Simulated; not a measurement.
## AlCo (Pm-3m): mode 4 T1u against volume, fitted and tested on a withheld row

System: AlCo (Pm-3m), 1 Al and 1 Co in the cell. From the study “Phonons of AlCo (Pm-3m) against volume”.

Method: DFT PBEsol, scalar-relativistic, plane waves, PAW; PAW set soft_1. Settings shared by all rows: cutoff 420 eV. These are harmonic frequencies at zero temperature: anharmonic shifts, linewidths and thermal expansion are left out. The runs are without spin polarisation, although Co often carries a moment. The PAW files were made for PBE; the program adapts parts of them to the functional of the run, but their partial waves stay those of PBE, an approximation that was not tested in this session. Only the zone centre was solved, so an instability at another wavevector cannot show here.

Each mode is tracked from rest by its pattern, and modes that stay within 0.3 cm⁻¹ of each other stand once; shape and atoms are relaxed in each cell where symmetry leaves them free; all runs use 16×16×16 k points and Methfessel-Paxton smearing of 0.2 eV.

Results; the value marked ? is withheld:

```csv
volume (Å³/atom),mode 4 T1u (cm⁻¹)
10.115,?
10.34,391.6
10.565,378.1
10.79,365.0
11.014,352.2
11.127,346.0
11.239,339.9
11.464,328.0
11.689,316.3
11.914,305.0
```

Q: Fit the rows given and predict the mode 4 T1u at volume = 10.115 Å³/atom.

**Law.** A mode obeys ln ω = const − γ ln V where its Grüneisen parameter γ is constant; over this range γ drifts, so a cubic in u = ln(V/11.127) is fitted. In symbols, ln ω = c0 + c1 u + c2 u² + c3 u³, with mode 4 T1u in cm⁻¹.

**Fit.** Least squares on 9 rows gives c0 = 5.8465, c1 = -1.7653, c2 = -1.1257 and c3 = -0.83108.

```csv
volume (Å³/atom),ln ω,computed,fit,computed − fit
10.34,5.9702,391.6,391.61,-0.01
10.565,5.9352,378.1,378.07,0.03
10.79,5.8999,365.0,364.95,0.05
11.014,5.8642,352.2,352.27,-0.07
11.127,5.8464,346.0,346.02,-0.02
11.239,5.8287,339.9,339.92,-0.02
11.464,5.7930,328.0,327.93,0.07
11.689,5.7567,316.3,316.30,0.00
11.914,5.7203,305.0,305.01,-0.01
```

At u = 0 the slope gives γ = −c1 = 1.77, and γ changes by −2 c2 = 2.25 per unit of ln V.

**Prediction.** At volume = 10.115 Å³/atom, the fit gives ln ω = 6.0053, so the law predicts 405.58 cm⁻¹. The computed value is 405.6 cm⁻¹, within one unit of its last digit of the prediction. The row lies beyond the fitted rows, so this is an extrapolation.

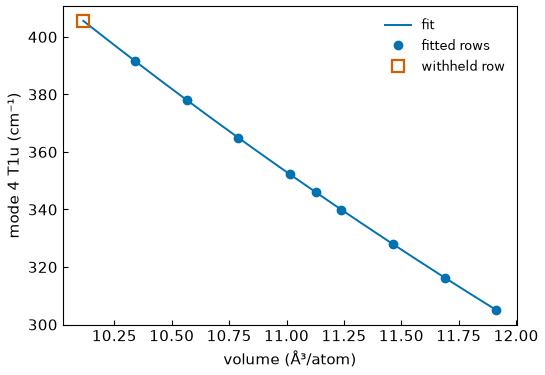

The rows, the fitted law and the withheld row.

Wall times in the study that this comes from, which may hold more runs than are used here (PBEsol, AlCo, 2 atoms, cutoff 420 eV), all on 4 threads of AMD EPYC 7B13 (Zen 3), shared host:

| run | k-mesh | runs | wall time |
| --- | --- | --- | --- |
| cell relaxation | 14×14×14 | 1 | 2.5 s |
| cell relaxation | 16×16×16 | 1 | 2.7 s |
| DFPT phonons | 16×16×16 | 10 | 7 to 7.9 s each |
| SCF | 16×16×16 | 9 | 0.77 to 0.89 s each |

[Logs are printed without paths, hosts, clocks, repeated set-up lines and the standing remarks that a program may print on its own settings, such as how far it seeks lower states.]

[Hosts, paths, dates, database ids (printed as entryN), source tags and the programs' standing remarks are cut or masked in the printed files.]
